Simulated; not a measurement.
# Optical absorption of AgCl by PBE, LDA and PBEsol

AgCl, cubic, space group Fm3̄m (No. 225), with a = 5.597 Å. The same cell was run with PBE, LDA and PBEsol on 10 × 10 × 10 k-points with the bands interpolated in between, for independent particles. The plot shows ε₂.

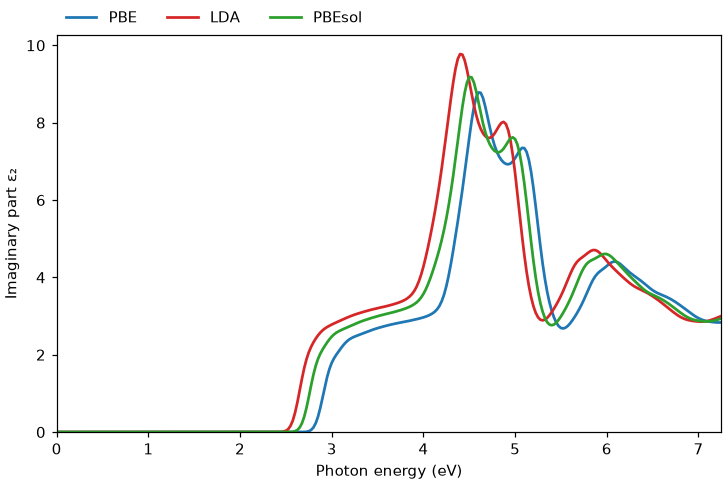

| functional | smallest vertical gap (eV) | ε∞ |
| --- | --- | --- |
| PBE | 2.92 | 5.28 |
| LDA | 2.67 | 5.73 |
| PBEsol | 2.78 | 5.53 |

PBE opens the widest vertical gap, 2.92 eV, 0.25 eV more than LDA, and has the lowest ε∞. Moved up by 0.20 eV, the curve of LDA stays within 10 % of the tallest peak from that of PBE. Excitons are missing, so measured absorption is stronger near its onset. Local fields are left out. With PBE the smallest gap of all, 0.92 eV, is indirect; the weak absorption that sets in there needs phonons and is missing here. All of these functionals as a rule give too small a gap.

Unless a measurement is named, the values are calculated.

What the underlying runs cost (SCF, optical response and bands, AgCl, 2 atoms, k-mesh 7×7×7, cutoff 420 eV, dense mesh 10×10×10), all on 4 threads of Arm Neoverse N1, shared host:

| level | wall time |
| --- | --- |
| PBEsol | 13 s |
| LDA | 13 s |
| PBE | 13 s |
